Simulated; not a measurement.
# MgHg2P2 (model structure): what the settings do to the optical spectrum, part 2 of 2

Settings are changed, step by step, from a base run on MgHg2P2 (model structure). The cell was made here by substitution or stacking, whether or not such a phase is known. It was built so: All Ca replaced by Mg and Cd replaced by Hg in the P-3m1 structure of CaCd2P2.

DFT, PBE, plane-wave PAW, default files, scalar-relativistic, independent-particle optical response without local fields.

So far. Step 4 (Sum at the mesh points, 9×9×5): The Drude plasma energy along the first axis goes from 2.18 to 1.37 eV and the centre of weight of the strongest loss peak stays at 15.0 eV, in 4.7 % of the base run's time. Step 5 (Norm-conserving files): The conductivity's main peak above 1 eV stays at 4.11 eV, the Drude plasma energy along the first axis goes from 2.18 to 2.20 eV and the centre of weight of the strongest loss peak stays at 15.0 eV, at about the same cost.

## Step 6: All-electron LAPW

An all-electron basis checks the pseudopotential approximation; it sums at mesh points, without interpolation.

This step: DFT, PBE, all-electron LAPW, scalar-relativistic, independent-particle optical response without local fields.

The input, input.yaml:

```yaml
crystal:
  lattice:
    - [4.2080471838, 0.0, 0.0]
    - [-2.1040235919, 3.6442757615, 0.0]
    - [0.0, 0.0, 6.9992828524]
  atoms:
    - { symbol: Hg, position: [0.6666666667, 0.3333333333, 0.3571483712] }
    - { symbol: Hg, position: [0.3333333333, 0.6666666667, 0.6428516288] }
    - { symbol: P, position: [0.6666666667, 0.3333333333, 0.7913235482] }
    - { symbol: P, position: [0.3333333333, 0.6666666667, 0.2086764518] }
    - { symbol: Mg, position: [0.0, 0.0, 0.0] }
kpoints:
  mp_grid: { grid: [6, 6, 3] }
scf:
  occupations: { method: fermi_dirac, width: 0.05 }
hamiltonian:
  xc: pbe
  pseudopotentials: { kind: all_electron, lapw: {} }
output:
  optics:
    e_range: [0, 22]
    de: 0.05
    sigma: 0.2
    drude_damping: 0.1
    nscf_kmesh: { grid: [9, 9, 5] }
    bands: { spectra_wanted_up_to: 22 }
```

Started as:

```bash
$ dft run input.yaml --threads 4 --pin off --max-ram 8192MiB --backend cpu --events-out ev --progress --plain --runs-dir out
```

Numbers of over 12 decimals in the logs are rounded to 6 here.

Output:

```text
[...]
Crystal: 5 atoms, lattice volume = 107.336 Å³
Basis set: ecut = 264.682223 eV, 1075 PW (Γ), exchange–correlation at level 2
Bands: 75, of which v1, the nominal top of the filled ones, is band 62 counted from 1 (61 counted from 0)
[...]
k-points: 17 of 108
[...]
SCF 1 converged in 11 iterations: F = -1091728.791777 eV  dr2 = 7.44e-12
[...]
SCF converged after 11 iterations
Free energy (F): -1091728.791777 eV
[...]
Fermi energy:    11.849909 eV
[...]
(head of the table of spectra)
# intraband_term = drude
# n_periodic_directions = 3
[...]
# f_sum_interband_n_eff(xx yy zz) = 43.187308 43.187308 42.698866
# fermi_ev = 11.876899
# fermi_mp_grid = 9 9 5
# fermi_mp_shift = 0 0 0
# occupation_method = fermi_dirac
# smearing_width_ev = 5e-2
# intraband_participation_number = 31.582142 of 405 mesh points
# drude_damping_ev = 1e-1
[...]
# drude_plasma_energy_ev(xx yy zz) = 1.372272 1.372272 1.784666
[...]
# f_sum_intraband_n_eff(xx yy zz) = 0.146592 0.146592 0.247939
# f_sum_n_eff(xx yy zz) = 43.334792 43.334792 42.946805 of n_electrons = 124.000000
# n_bands = 136
# n_bands_set_by = photon_energy
# valid_up_to_ev = 35.865944
# evaluated_top_ev = 385.550000
```

Elapsed: 48 s, on 4 threads of Intel Xeon Platinum 8488C (Sapphire Rapids), shared host; peak memory 1.2 GiB.

Numbers from this step:

| Property | Result |
| --- | --- |
| centre of weight of the strongest loss peak in the window | 15.45 eV |
| Drude plasma energy, first axis | 1.372 eV |
| bands summed | 136 |
| spectra valid up to | 35.87 eV |
| electrons in the f-sum | 43.33 |

The sum runs over mesh points 0.19 Å⁻¹ apart with no interpolation, so peaks are partly noise of the mesh, and the Drude plasma energy, a sum over the Fermi surface, isn't converged.

The Im ε, E ∥ x or y has structure finer than the step of the table below, so its rows give means over 2 eV, whole bins alone (the curve runs from 0.3 to 22 eV). Peaks (eV: height): base run 2.1: 24.5; all-electron LAPW 1.9: 27.4.

The runs together, line E ∥ x or y. Im ε, E ∥ x or y against photon energy; means over each step:

```
photon energy (eV)  base run  all-electron LAPW
                 2      18.6               18.6
                 4      12.7               12.8
                 6      5.50               5.42
                 8      2.60               2.62
                10      1.29               1.30
                12     0.871              0.879
                14     0.760              0.757
                16     0.549              0.549
                18     0.580              0.581
                20     0.486              0.482
```

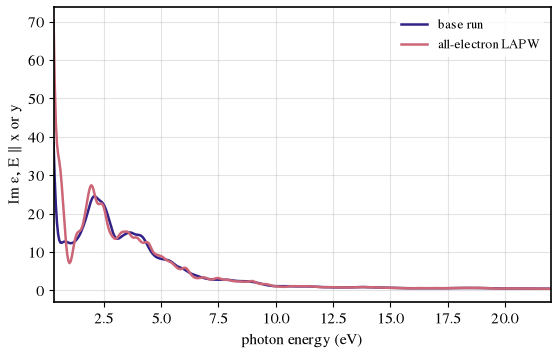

Im ε, E ∥ x or y against photon energy.

The Drude plasma energy along the first axis goes from 2.18 to 1.37 eV and the centre of weight of the strongest loss peak goes from 15.0 to 15.5 eV, in 20 % of the base run's time. Part of this change is the error of a sum at mesh points without interpolation, not the method.

## Step 7: The ladder

Times are for 4 threads of Intel Xeon Platinum 8488C (Sapphire Rapids), shared host. The runs compared:

```
no.                                              run  Drude plasma energy, first axis (eV)  centre of weight of the strongest loss peak in the window (eV)     time  memory (GiB)
  1                                         spectrum                                 2.182                                                           14.98  3.9 min           1.9
  2  sum at the mesh points, 9×9×5 (k not converged)                                 1.373                                                           15.04     11 s          0.89
  3                            norm-conserving files                                 2.197                                                           14.96  4.2 min           2.8
  4              all-electron LAPW (k not converged)                                 1.372                                                           15.45     48 s           1.2
```

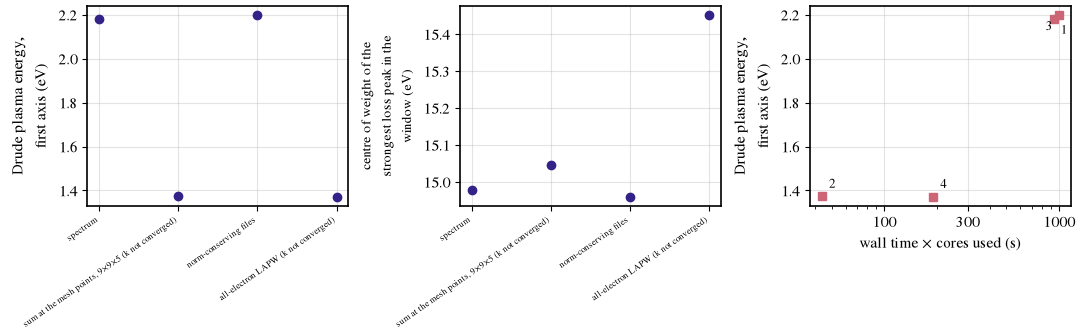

The series as plots; the last panel sets the first result against cost, with the runs numbered as in the table.

## Step 8: Results

```yaml
main_peak_of_the_optical_conductivity_above_1_ev_first_axis: 4.11 eV
drude_plasma_energy_first_axis: 2.18 eV
centre_of_weight_of_the_strongest_loss_peak_in_the_window_first_axis: 15.0 eV
```

The Drude plasma energy along the first axis moves most in “all-electron LAPW” (-37 %, partly through the sum over k) and “sum at the mesh points, 9×9×5” (-37 %). It changes by under 1 % in “norm-conserving files”. Along x the bare Drude plasma energy is 2.2 eV; Re ε first rises through zero at 0.48 eV, far lower, because interband transitions screen the carriers. Im ε is 16 there, so the loss peak at that energy is weak. Across the runs of step 7 the Drude plasma energy, first axis runs from 1.37 eV (all-electron LAPW (k not converged)) to 2.20 eV (norm-conserving files), while the wall time spans a factor of 23. In the base run ε includes the program's bounded estimate of what the bands above those summed add. The carriers' damping of 0.1 eV is typed, not computed; at 0.8 eV the carriers give 7 % of Im ε along the first axis; the rest comes from the sum over bands, which at low energy also holds close bands and the noise of the mesh. Spin-orbit coupling is left out although heavy atoms are present. The cell grew by 23 % in the relaxation, which can come from the guessed start or, where layers or molecules are weakly bound, from the missing dispersion term; a larger cell lowers ε. The Fermi-Dirac width of 0.05 eV acts as an electron temperature of 580 K in the carriers' term.

[Logs are printed without paths, hosts, clocks, repeated set-up lines and the standing remarks that a program may print on its own settings, such as how far it seeks lower states.]

[Hosts, paths, dates, database ids (printed as entryN), source tags and the programs' standing remarks are cut or masked in the printed files.]
